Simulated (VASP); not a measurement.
# Ti₂InC: electron bands, by element

Ti₂InC in the hexagonal space group P6₃/mmc, with a = 3.093 Å and c = 13.940 Å. Calculated in VASP with the r²SCAN functional (11 × 11 × 3 k-points). The size of the dots shows how much of each state lies on each element, as shares of the weight projected on atoms.

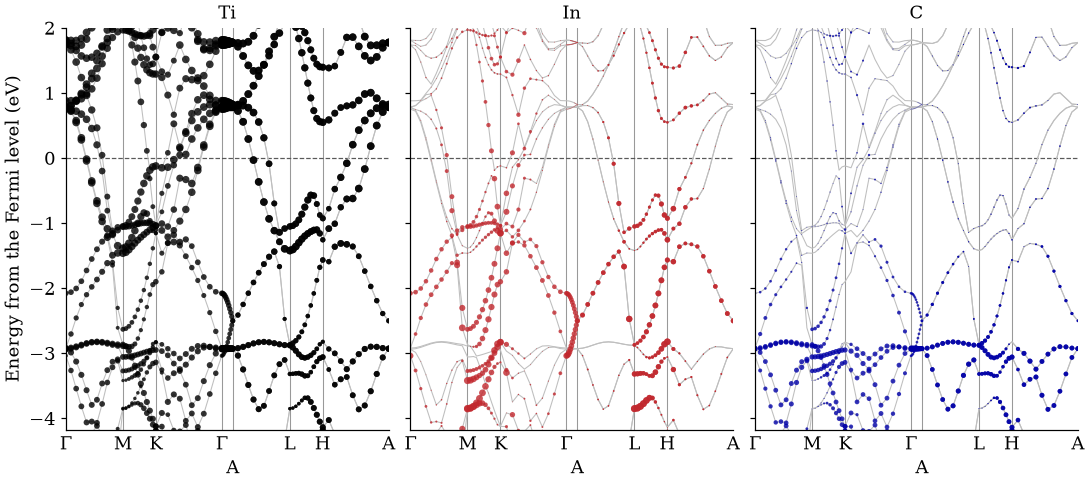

Within 0.3 eV of the Fermi level the states on these lines have 89 % of their weight on Ti, 9 % on In and 2 % on C. Spin–orbit coupling is left out; with In in the crystal it would split and shift some of these bands, gaps included. The structure is taken as given: this run doesn't tell whether it is the form that the compound takes at room conditions.

Run time: 3.3 min on 8 MPI ranks of Intel Xeon 6975P-C (Granite Rapids), shared host (VASP, SCF and bands, r2SCAN, Ti2InC, 8 atoms, k-mesh 11×11×3, cutoff 520 eV).
